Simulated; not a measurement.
# C₂H₅F₂Sb: up Jacob's ladder to CCSD(T)

How much do the methods differ for C₂H₅F₂Sb? The plan is to run it at one geometry with functionals of several rungs and with coupled cluster. The yardstick is the atomisation energy at the CCSD(T) limit.

The runs use an electronic-structure code, Gaussian basis; functionals in def2-TZVPP, the program's frozen cores in correlated methods.

Plan: LDA (SPW92), PBE-D4, revPBE-D4, BLYP-D4, r2SCAN-D4, B97M-V, PBE0-D4, B3LYP-D4, r2SCANh-D4, r2SCAN0-D4, HSE06-D4, BHLYP-D4, CAM-B3LYP-D4, LC-ωPBE, ωB97X-V, ωB97M-V, B2PLYP, PBE-QIDH; CCSD(T)/def2-SVP; CCSD(T)/def2-TZVPP; MP2/def2-QZVPP; extrapolation to the limit; RPA on PBE.

## 1. Structure used throughout

The geometry comes from an earlier relaxation with PBE0-D4 in a triple-zeta def2 set; it is a stationary point, not always the lowest conformer. Sb takes the def2 core potential; no spin-orbit term is included.

10 atoms, charge 0, spin multiplicity 1.

Atoms are counted from 1 here; the program's logs count them from 0.

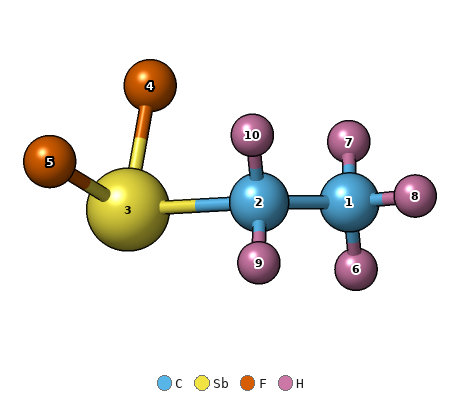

The structure; carbon blue, antimony yellow, fluorine orange, hydrogen pink; atoms are numbered from 1 in the order of the file.

## 2. LDA

This LDA is Slater exchange with PW92 correlation.

in.yaml reads:

```yaml
crystal:
  periodic: [false, false, false]
  atoms:
    - {symbol: C, position_ang: [-0.862553, 0.285652, 0.963442]}
    - {symbol: C, position_ang: [0.169762, 0.570674, -0.117177]}
    - {symbol: Sb, position_ang: [0.214301, -0.943323, -1.627519]}
    - {symbol: F, position_ang: [0.823492, -2.275490, -0.399704]}
    - {symbol: F, position_ang: [1.955357, -0.450465, -2.237959]}
    - {symbol: H, position_ang: [-1.880959, 0.263409, 0.564414]}
    - {symbol: H, position_ang: [-0.673709, -0.674723, 1.448380]}
    - {symbol: H, position_ang: [-0.840505, 1.054604, 1.739827]}
    - {symbol: H, position_ang: [-0.009747, 1.530101, -0.611482]}
    - {symbol: H, position_ang: [1.187762, 0.588462, 0.280680]}
basis:
  gaussian: {orbitals: def2-TZVPP}
hamiltonian: {xc: lda}
output: {orbitals: {seedname: orbitals}}
```

Output:

```text
Functional definition: SPW92
  name "SPW92"
  cite "Dirac, Proc. Camb. Phil. Soc. 26, 376 (1930) doi:10.1017/S0305004100016108"
  cite "Slater, Phys. Rev. 81, 385 (1951) doi:10.1103/PhysRev.81.385"
  cite "Perdew & Wang, Phys. Rev. B 45, 13244 (1992) doi:10.1103/PhysRevB.45.13244"
  exchange = slater_x
  correlation = pw_c
1350 factors; their error is unknown
mean field evaluation 1: about -14049.2561 eV, gradient 9.3e1 eV
mean field evaluation 2: about -13947.4506 eV, gradient 2.0e2 eV
mean field evaluation 4: about -14066.3919 eV, gradient 2.3e1 eV
mean field evaluation 8: about -14067.3296 eV, gradient 3.7e-1 eV
mean field evaluation 16: about -14067.3018 eV, gradient 2.8e-3 eV
mean field -14067.30179933 eV, -516.9638059656 hartree, gradient 6.9e-5 eV, S^2 0.000000; 0 other end points of the search recorded, 0 dependent functions left out
reference -14067.30183876 eV, -516.9638074148 hartree; 29, 29 occupied and 215, 215 virtual orbitals, 1350 factors
Total energy: -14067.30183876 eV, -516.9638074148 hartree
```

Run time: 1.6 s. Hardware: 4 threads, shared host; peak memory 0.29 GiB.

With the free atoms at this level, -14023.699 eV in sum, the atomisation energy is 1005.5 kcal/mol. HOMO -6.53 eV, LUMO -2.33 eV.

## 3. PBE-D4 (GGA)

in.yaml: that of step 2 with these lines changed.

```diff
@@ -15,3 +15,3 @@
   gaussian: {orbitals: def2-TZVPP}
-hamiltonian: {xc: lda}
-output: {orbitals: {seedname: orbitals}}
+hamiltonian: {xc: pbe, dispersion: d4}
+output: {forces: true, orbitals: {seedname: orbitals}}
```

Output, shortened:

```text
Functional definition: PBE
  name "PBE"
  cite "Perdew, Burke & Ernzerhof, Phys. Rev. Lett. 77, 3865 (1996) doi:10.1103/PhysRevLett.77.3865"
  parent pbe
[...]
1350 factors; their error is unknown
[...]
mean field -14124.01542652 eV, -519.0479933231 hartree, gradient 9.4e-6 eV, S^2 0.000000; 0 other end points of the search recorded, 0 dependent functions left out
[...]
reference -14124.01546949 eV, -519.0479949024 hartree; 29, 29 occupied and 215, 215 virtual orbitals, 1350 factors
Total energy: -14124.22462432 eV, -519.0556812004 hartree
Atom 0 at    -0.862553     0.285652     0.963442 Å, force     0.003681     0.004266    -0.006432 eV/Å
Atom 1 at     0.169762     0.570674    -0.117177 Å, force    -0.025836     0.116386     0.115231 eV/Å
Atom 2 at     0.214301    -0.943323    -1.627519 Å, force    -0.798748     0.040980    -0.474444 eV/Å
Atom 3 at     0.823492    -2.275490    -0.399704 Å, force     0.201025    -0.492022     0.445514 eV/Å
Atom 4 at     1.955357    -0.450465    -2.237959 Å, force     0.627442     0.183992    -0.244508 eV/Å
Atom 5 at    -1.880959     0.263409     0.564414 Å, force    -0.203828    -0.008144    -0.064960 eV/Å
Atom 6 at    -0.673709    -0.674723     1.448380 Å, force     0.026337    -0.187102     0.101861 eV/Å
Atom 7 at    -0.840505     1.054604     1.739827 Å, force    -0.008081     0.148729     0.165228 eV/Å
Atom 8 at    -0.009747     1.530101    -0.611482 Å, force    -0.025591     0.187533    -0.101442 eV/Å
Atom 9 at     1.187762     0.588462     0.280680 Å, force     0.203599     0.005384     0.063952 eV/Å
Dipole moment:    -0.592313     0.348449     0.016610 e Å
```

Wall time 2.9 s (4 threads, shared host); peak memory 0.3 GiB.

Atomisation energy: 891.1 kcal/mol (free atoms -14085.585 eV, run apart). HOMO -6.35 eV, LUMO -2.05 eV.

## 4. revPBE-D4 (GGA)

in.yaml: that of step 3 with these lines changed.

```diff
@@ -15,3 +15,3 @@
   gaussian: {orbitals: def2-TZVPP}
-hamiltonian: {xc: pbe, dispersion: d4}
-output: {forces: true, orbitals: {seedname: orbitals}}
+hamiltonian: {xc: {name: revPBE}, dispersion: d4}
+output: {orbitals: {seedname: orbitals}}
```

Output:

```text
Functional definition: revPBE
  name "revPBE"
  cite "Zhang & Yang, Phys. Rev. Lett. 80, 890 (1998) doi:10.1103/PhysRevLett.80.890"
  cite "Perdew, Burke & Ernzerhof, Phys. Rev. Lett. 77, 3865 (1996) doi:10.1103/PhysRevLett.77.3865"
  parameter kappa = 1.245
  parameter beta = 0.06672455060314922
  exchange = pbe_x(kappa = kappa, mu = beta*pi^2/3)
  correlation = pbe_c(beta = beta)
1350 factors; their error is unknown
mean field evaluation 1: about -14114.3328 eV, gradient 8.9e1 eV
mean field evaluation 2: about -14031.9821 eV, gradient 2.0e2 eV
mean field evaluation 4: about -14130.7163 eV, gradient 1.3e1 eV
mean field evaluation 8: about -14131.0156 eV, gradient 2.2e-1 eV
mean field evaluation 16: about -14130.9860 eV, gradient 6.3e-3 eV
mean field -14130.98596498 eV, -519.3041558867 hartree, gradient 1.5e-5 eV, S^2 0.000000; 0 other end points of the search recorded, 0 dependent functions left out
reference -14130.98601897 eV, -519.3041578706 hartree; 29, 29 occupied and 215, 215 virtual orbitals, 1350 factors
Total energy: -14131.61479571 eV, -519.3272649898 hartree
```

Wall time 2.4 s (4 threads, shared host); peak memory 0.3 GiB.

With the free atoms at this level, -14094.015 eV in sum, the atomisation energy is 867.1 kcal/mol. HOMO -6.29 eV, LUMO -1.93 eV.

## 5. BLYP-D4 (GGA)

in.yaml: that of step 4 with these lines changed.

```diff
@@ -15,3 +15,3 @@
   gaussian: {orbitals: def2-TZVPP}
-hamiltonian: {xc: {name: revPBE}, dispersion: d4}
+hamiltonian: {xc: {name: BLYP}, dispersion: d4}
 output: {orbitals: {seedname: orbitals}}
```

Output:

```text
Functional definition: BLYP
  name "BLYP"
  cite "Becke, Phys. Rev. A 38, 3098 (1988) doi:10.1103/PhysRevA.38.3098"
  cite "Lee, Yang & Parr, Phys. Rev. B 37, 785 (1988) doi:10.1103/PhysRevB.37.785"
  parameter beta = 0.0042
  parameter a = 0.04918
  parameter b = 0.132
  parameter c = 0.2533
  parameter d = 0.349
  exchange = b88_x(beta = beta)
  correlation = lyp_c(a = a, b = b, c = c, d = d)
1350 factors; their error is unknown
mean field evaluation 1: about -14110.1328 eV, gradient 9.7e1 eV
mean field evaluation 2: about -14001.7949 eV, gradient 2.2e2 eV
mean field evaluation 4: about -14128.8390 eV, gradient 1.8e1 eV
mean field evaluation 8: about -14129.4244 eV, gradient 3.4e-1 eV
mean field evaluation 16: about -14129.3935 eV, gradient 3.2e-3 eV
mean field -14129.39352600 eV, -519.2456348334 hartree, gradient 6.1e-5 eV, S^2 0.000000; 0 other end points of the search recorded, 0 dependent functions left out
reference -14129.39388699 eV, -519.2456480999 hartree; 29, 29 occupied and 215, 215 virtual orbitals, 1350 factors
Total energy: -14129.85505504 eV, -519.2625957130 hartree
```

It took 2.4 s on 4 threads, shared host; peak memory 0.3 GiB.

Atomisation energy: 876.3 kcal/mol (free atoms -14091.853 eV, run apart). HOMO -6.24 eV, LUMO -1.99 eV.

## 6. r2SCAN-D4 (meta-GGA)

in.yaml: that of step 5 with these lines changed.

```diff
@@ -15,3 +15,3 @@
   gaussian: {orbitals: def2-TZVPP}
-hamiltonian: {xc: {name: BLYP}, dispersion: d4}
-output: {orbitals: {seedname: orbitals}}
+hamiltonian: {xc: r2scan, dispersion: d4}
+output: {forces: true, orbitals: {seedname: orbitals}}
```

Output, shortened:

```text
Functional definition: r2SCAN
  name "r2SCAN"
  cite "Furness, Kaplan, Ning, Perdew & Sun, J. Phys. Chem. Lett. 11, 8208 (2020) doi:10.1021/acs.jpclett.0c02405"
  cite "Furness, Kaplan, Ning, Perdew & Sun, J. Phys. Chem. Lett. 11, 9248 (2020) doi:10.1021/acs.jpclett.0c03077"
  parent r2scan
[...]
1350 factors; their error is unknown
[...]
mean field -14131.28826285 eV, -519.3152651287 hartree, gradient 4.0e-5 eV, S^2 0.000000; 0 other end points of the search recorded, 0 dependent functions left out
[...]
reference -14131.28827512 eV, -519.3152655795 hartree; 29, 29 occupied and 215, 215 virtual orbitals, 1350 factors
Total energy: -14131.33798741 eV, -519.3170924723 hartree
Atom 0 at    -0.862553     0.285652     0.963442 Å, force    -0.090115    -0.029422     0.096391 eV/Å
Atom 1 at     0.169762     0.570674    -0.117177 Å, force     0.096146     0.096376    -0.011872 eV/Å
Atom 2 at     0.214301    -0.943323    -1.627519 Å, force    -0.181548    -0.041892    -0.154543 eV/Å
Atom 3 at     0.823492    -2.275490    -0.399704 Å, force     0.050617    -0.052928     0.087938 eV/Å
Atom 4 at     1.955357    -0.450465    -2.237959 Å, force     0.109042     0.030246    -0.011404 eV/Å
Atom 5 at    -1.880959     0.263409     0.564414 Å, force     0.017252    -0.001574     0.006074 eV/Å
Atom 6 at    -0.673709    -0.674723     1.448380 Å, force    -0.004486     0.013951    -0.009209 eV/Å
Atom 7 at    -0.840505     1.054604     1.739827 Å, force    -0.004264    -0.011642    -0.005362 eV/Å
Atom 8 at    -0.009747     1.530101    -0.611482 Å, force     0.006668    -0.001505     0.007043 eV/Å
Atom 9 at     1.187762     0.588462     0.280680 Å, force     0.000688    -0.001609    -0.005053 eV/Å
Dipole moment:    -0.609305     0.362659     0.022675 e Å
```

It took 6 s on 4 threads, shared host; peak memory 0.33 GiB.

With the free atoms at this level, -14093.618 eV in sum, the atomisation energy is 869.8 kcal/mol. HOMO -6.63 eV, LUMO -1.84 eV.

## 7. B97M-V (meta-GGA)

in.yaml: that of step 6 with these lines changed.

```diff
@@ -15,3 +15,3 @@
   gaussian: {orbitals: def2-TZVPP}
-hamiltonian: {xc: r2scan, dispersion: d4}
-output: {forces: true, orbitals: {seedname: orbitals}}
+hamiltonian: {xc: {name: B97M-V}}
+output: {orbitals: {seedname: orbitals}}
```

Output:

```text
Functional definition: B97M-V
  name "B97M-V"
  cite "Mardirossian & Head-Gordon, J. Chem. Phys. 142, 074111 (2015) doi:10.1063/1.4907719"
  cite "Becke, J. Chem. Phys. 107, 8554 (1997) doi:10.1063/1.475007"
  cite "Vydrov & Van Voorhis, J. Chem. Phys. 133, 244103 (2010) doi:10.1063/1.3521275"
  # Of w^i u^j: cxij and so on, Table III.
  parameter cx00 = 1.000
  parameter cx01 = 1.308
  parameter cx02 = 1.901
  parameter cx10 = 0.416
  parameter cx11 = 3.070
  parameter css00 = 1.000
  parameter css02 = -1.855
  parameter css10 = -5.668
  parameter css32 = -20.497
  parameter css42 = -20.364
  parameter cos00 = 1.000
  parameter cos01 = 1.573
  parameter cos03 = -6.298
  parameter cos10 = 2.535
  parameter cos32 = -6.427
  parameter b = 6.0
  parameter c = 0.01
  gx(w, u) = cx00 + cx01*u + cx02*u^2 + (cx10 + cx11*u)*w
  gss(w, u) = css00 + css02*u^2 + css10*w + (css32*w^3 + css42*w^4)*u^2
  gos(w, u) = cos00 + cos01*u + cos03*u^3 + cos10*w + cos32*w^3*u^2
  exchange = spin_sum(e_x_unif_s*gx(b97_w, b97_u_x))
  correlation = spin_sum(e_c_pw_mod_same_spin*gss(b97_w, b97_u_same))
      + integral(e_c_pw_mod_opposite_spin*gos(b97_w_opposite, b97_u_opposite)) + vv10(b, c)
1350 factors; their error is unknown
mean field evaluation 1: about -14116.5087 eV, gradient 8.2e1 eV
mean field evaluation 2: about -14075.1941 eV, gradient 1.6e2 eV
mean field evaluation 4: about -14130.1163 eV, gradient 1.3e1 eV
mean field evaluation 8: about -14130.4404 eV, gradient 1.7e-1 eV
mean field evaluation 16: about -14130.4172 eV, gradient 7.8e-4 eV
mean field -14130.41719564 eV, -519.2832539990 hartree, gradient 2.3e-5 eV, S^2 0.000000; 0 other end points of the search recorded, 0 dependent functions left out
reference -14130.41725698 eV, -519.2832562531 hartree; 29, 29 occupied and 215, 215 virtual orbitals, 1350 factors
Total energy: -14130.41725698 eV, -519.2832562531 hartree
```

Run time: 12 s. Hardware: 4 threads, shared host; peak memory 0.39 GiB.

With the free atoms at this level, -14092.431 eV in sum, the atomisation energy is 876.0 kcal/mol. HOMO -6.63 eV, LUMO -1.90 eV.

## 8. PBE0-D4 (hybrid)

in.yaml: that of step 7 with these lines changed.

```diff
@@ -15,3 +15,3 @@
   gaussian: {orbitals: def2-TZVPP}
-hamiltonian: {xc: {name: B97M-V}}
+hamiltonian: {xc: pbe0, dispersion: d4}
 output: {orbitals: {seedname: orbitals}}
```

Output:

```text
Functional definition: PBE0
  name "PBE0"
  cite "Adamo & Barone, J. Chem. Phys. 110, 6158 (1999) doi:10.1063/1.478522"
  cite "Perdew, Burke & Ernzerhof, Phys. Rev. Lett. 77, 3865 (1996) doi:10.1103/PhysRevLett.77.3865"
  parent pbe
  parameter a = 0.25
  parameter kappa = 0.804
  parameter beta = 0.06672455060314922
  exchange = (1 - a)*pbe_x(kappa = kappa, mu = beta*pi^2/3) + a*exact_x
  correlation = pbe_c(beta = beta)
1408 factors; their error is unknown
mean field evaluation 1: about -14112.8117 eV, gradient 7.6e1 eV
mean field evaluation 2: about -14095.7835 eV, gradient 1.2e2 eV
mean field evaluation 4: about -14124.2272 eV, gradient 7.5e0 eV
mean field evaluation 8: about -14124.3301 eV, gradient 2.1e-1 eV
mean field evaluation 16: about -14124.5053 eV, gradient 9.7e-4 eV
mean field -14124.50526722 eV, -519.0659946367 hartree, gradient 7.3e-5 eV, S^2 0.000000; 0 other end points of the search recorded, 0 dependent functions left out
reference -14124.50529809 eV, -519.0659957713 hartree; 29, 29 occupied and 215, 215 virtual orbitals, 1408 factors
Total energy: -14124.68158849 eV, -519.0724743241 hartree
```

It took 3.5 s on 4 threads, shared host; peak memory 0.6 GiB.

With the free atoms at this level, -14087.093 eV in sum, the atomisation energy is 866.8 kcal/mol. HOMO -7.53 eV, LUMO -1.28 eV.

## 9. B3LYP-D4 (hybrid)

B3LYP here takes the VWN-RPA correlation.

in.yaml: that of step 8 with these lines changed.

```diff
@@ -15,3 +15,3 @@
   gaussian: {orbitals: def2-TZVPP}
-hamiltonian: {xc: pbe0, dispersion: d4}
-output: {orbitals: {seedname: orbitals}}
+hamiltonian: {xc: {name: B3LYP}, dispersion: d4}
+output: {forces: true, orbitals: {seedname: orbitals}}
```

Output, shortened:

```text
Functional definition: B3LYP
  name "B3LYP"
  cite "Stephens, Devlin, Chabalowski & Frisch, J. Phys. Chem. 98, 11623 (1994) doi:10.1021/j100096a001"
  cite "Becke, Phys. Rev. A 38, 3098 (1988) doi:10.1103/PhysRevA.38.3098"
  cite "Lee, Yang & Parr, Phys. Rev. B 37, 785 (1988) doi:10.1103/PhysRevB.37.785"
  cite "Vosko, Wilk & Nusair, Can. J. Phys. 58, 1200 (1980) doi:10.1139/p80-159"
[...]
1403 factors; their error is unknown
[...]
mean field -14134.64350049 eV, -519.4385678376 hartree, gradient 1.8e-5 eV, S^2 0.000000; 0 other end points of the search recorded, 0 dependent functions left out
[...]
reference -14134.64376415 eV, -519.4385775270 hartree; 29, 29 occupied and 215, 215 virtual orbitals, 1403 factors
Total energy: -14134.98306893 eV, -519.4510467477 hartree
Atom 0 at    -0.862553     0.285652     0.963442 Å, force    -0.140743    -0.022866     0.187991 eV/Å
Atom 1 at     0.169762     0.570674    -0.117177 Å, force     0.168009     0.251262     0.045839 eV/Å
Atom 2 at     0.214301    -0.943323    -1.627519 Å, force    -0.450878    -0.037289    -0.343484 eV/Å
Atom 3 at     0.823492    -2.275490    -0.399704 Å, force     0.117262    -0.269457     0.247673 eV/Å
Atom 4 at     1.955357    -0.450465    -2.237959 Å, force     0.351457     0.101105    -0.130929 eV/Å
Atom 5 at    -1.880959     0.263409     0.564414 Å, force     0.041720    -0.001249     0.022139 eV/Å
Atom 6 at    -0.673709    -0.674723     1.448380 Å, force    -0.018628     0.053478    -0.019196 eV/Å
Atom 7 at    -0.840505     1.054604     1.739827 Å, force    -0.012184    -0.039265    -0.027945 eV/Å
Atom 8 at    -0.009747     1.530101    -0.611482 Å, force     0.013970    -0.049824     0.036513 eV/Å
Atom 9 at     1.187762     0.588462     0.280680 Å, force    -0.069984     0.014104    -0.018601 eV/Å
Dipole moment:    -0.639643     0.362907     0.001042 e Å
```

Run time: 5.5 s. Hardware: 4 threads, shared host; peak memory 0.68 GiB.

Atomisation energy: 870.5 kcal/mol (free atoms -14097.234 eV, run apart). HOMO -7.35 eV, LUMO -1.54 eV.

## 10. r2SCANh-D4 (hybrid)

in.yaml: that of step 9 with these lines changed.

```diff
@@ -15,3 +15,3 @@
   gaussian: {orbitals: def2-TZVPP}
-hamiltonian: {xc: {name: B3LYP}, dispersion: d4}
-output: {forces: true, orbitals: {seedname: orbitals}}
+hamiltonian: {xc: {name: r2SCANh}, dispersion: d4}
+output: {orbitals: {seedname: orbitals}}
```

Output, shortened:

```text
Functional definition: r2SCANh
  name "r2SCANh"
  cite "Bursch, Neugebauer, Ehlert & Grimme, J. Chem. Phys. 156, 134105 (2022) doi:10.1063/5.0086040"
  cite "Furness, Kaplan, Ning, Perdew & Sun, J. Phys. Chem. Lett. 11, 8208 (2020) doi:10.1021/acs.jpclett.0c02405"
  cite "Furness, Kaplan, Ning, Perdew & Sun, J. Phys. Chem. Lett. 11, 9248 (2020) doi:10.1021/acs.jpclett.0c03077"
  parent r2scan
[...]
1353 factors; their error is unknown
[...]
mean field -14130.50774472 eV, -519.2865816162 hartree, gradient 1.0e-5 eV, S^2 0.000000; 0 other end points of the search recorded, 0 dependent functions left out
reference -14130.50775592 eV, -519.2865820281 hartree; 29, 29 occupied and 215, 215 virtual orbitals, 1353 factors
Total energy: -14130.56085799 eV, -519.2885334928 hartree
```

Wall time 6.5 s (4 threads, shared host); peak memory 0.62 GiB.

With the free atoms at this level, -14093.201 eV in sum, the atomisation energy is 861.5 kcal/mol. HOMO -7.06 eV, LUMO -1.56 eV.

## 11. r2SCAN0-D4 (hybrid)

in.yaml: that of step 10 with these lines changed.

```diff
@@ -15,3 +15,3 @@
   gaussian: {orbitals: def2-TZVPP}
-hamiltonian: {xc: {name: r2SCANh}, dispersion: d4}
+hamiltonian: {xc: {name: r2SCAN0}, dispersion: d4}
 output: {orbitals: {seedname: orbitals}}
```

Output, shortened:

```text
Functional definition: r2SCAN0
  name "r2SCAN0"
  cite "Bursch, Neugebauer, Ehlert & Grimme, J. Chem. Phys. 156, 134105 (2022) doi:10.1063/5.0086040"
  cite "Furness, Kaplan, Ning, Perdew & Sun, J. Phys. Chem. Lett. 11, 8208 (2020) doi:10.1021/acs.jpclett.0c02405"
  cite "Furness, Kaplan, Ning, Perdew & Sun, J. Phys. Chem. Lett. 11, 9248 (2020) doi:10.1021/acs.jpclett.0c03077"
  parent r2scan
[...]
1408 factors; their error is unknown
[...]
mean field -14129.38104010 eV, -519.2451759851 hartree, gradient 1.3e-5 eV, S^2 0.000000; 0 other end points of the search recorded, 0 dependent functions left out
reference -14129.38104975 eV, -519.2451763397 hartree; 29, 29 occupied and 215, 215 virtual orbitals, 1408 factors
Total energy: -14129.43994248 eV, -519.2473406077 hartree
```

It took 6.5 s on 4 threads, shared host; peak memory 0.63 GiB.

With the free atoms at this level, -14092.591 eV in sum, the atomisation energy is 849.8 kcal/mol. HOMO -7.72 eV, LUMO -1.15 eV.

## 12. HSE06-D4 (hybrid)

HSE06 is the plane-wave form, built on full-range PBE exchange.

in.yaml: that of step 11 with these lines changed.

```diff
@@ -15,3 +15,3 @@
   gaussian: {orbitals: def2-TZVPP}
-hamiltonian: {xc: {name: r2SCAN0}, dispersion: d4}
+hamiltonian: {xc: hse06, dispersion: d4}
 output: {orbitals: {seedname: orbitals}}
```

Output, shortened:

```text
Functional definition: HSE06
  name "HSE06"
  cite "Heyd, Scuseria & Ernzerhof, J. Chem. Phys. 118, 8207 (2003) doi:10.1063/1.1564060"
  cite "Krukau, Vydrov, Izmaylov & Scuseria, J. Chem. Phys. 125, 224106 (2006) doi:10.1063/1.2404663"
  cite "Heyd & Scuseria, J. Chem. Phys. 120, 7274 (2004) doi:10.1063/1.1668634"
  cite "Ernzerhof & Perdew, J. Chem. Phys. 109, 3313 (1998) doi:10.1063/1.476928"
  cite "Perdew, Burke & Ernzerhof, Phys. Rev. Lett. 77, 3865 (1996) doi:10.1103/PhysRevLett.77.3865"
  parent pbe
[...]
  # The whole range is PBE's own exchange, as in plane waves. The composition of these papers is wPBEh.
[...]
1408 factors; their error is unknown
107 factors; integrals over basis functions are off by at most 3.3e-7 eV
[...]
mean field -14124.10046930 eV, -519.0511185877 hartree, gradient 4.7e-5 eV, S^2 0.000000; 0 other end points of the search recorded, 0 dependent functions left out
reference -14124.10051046 eV, -519.0511201004 hartree; 29, 29 occupied and 215, 215 virtual orbitals, 1408 factors
Total energy: -14124.26506957 eV, -519.0571675359 hartree
```

Wall time 3.8 s (4 threads, shared host); peak memory 0.64 GiB.

Atomisation energy: 866.9 kcal/mol (free atoms -14086.674 eV, run apart). HOMO -7.14 eV, LUMO -1.65 eV.

## 13. BHLYP-D4 (hybrid)

in.yaml: that of step 12 with these lines changed.

```diff
@@ -15,3 +15,3 @@
   gaussian: {orbitals: def2-TZVPP}
-hamiltonian: {xc: hse06, dispersion: d4}
+hamiltonian: {xc: {name: BHLYP}, dispersion: d4}
 output: {orbitals: {seedname: orbitals}}
```

Output:

```text
Functional definition: BHLYP
  name "BHLYP"
  cite "Becke, J. Chem. Phys. 98, 1372 (1993) doi:10.1063/1.464304"
  cite "Becke, Phys. Rev. A 38, 3098 (1988) doi:10.1103/PhysRevA.38.3098"
  cite "Lee, Yang & Parr, Phys. Rev. B 37, 785 (1988) doi:10.1103/PhysRevB.37.785"
  parameter a = 0.5
  exchange = (1 - a)*b88_x + a*exact_x
  correlation = lyp_c
1557 factors; their error is unknown
mean field evaluation 1: about -14117.8322 eV, gradient 6.7e1 eV
mean field evaluation 2: about -14114.6423 eV, gradient 8.2e1 eV
mean field evaluation 4: about -14126.5737 eV, gradient 3.5e0 eV
mean field evaluation 8: about -14126.5982 eV, gradient 5.0e-2 eV
mean field evaluation 16: about -14126.9710 eV, gradient 5.9e-4 eV
mean field -14126.97101623 eV, -519.1566092414 hartree, gradient 7.4e-5 eV, S^2 0.000000; 0 other end points of the search recorded, 0 dependent functions left out
reference -14126.97119103 eV, -519.1566156655 hartree; 29, 29 occupied and 215, 215 virtual orbitals, 1557 factors
Total energy: -14127.23633416 eV, -519.1663594956 hartree
```

It took 3.6 s on 4 threads, shared host; peak memory 0.63 GiB.

With the free atoms at this level, -14090.922 eV in sum, the atomisation energy is 837.4 kcal/mol. HOMO -8.60 eV, LUMO -0.52 eV.

(Continued in part 2 of 2.)
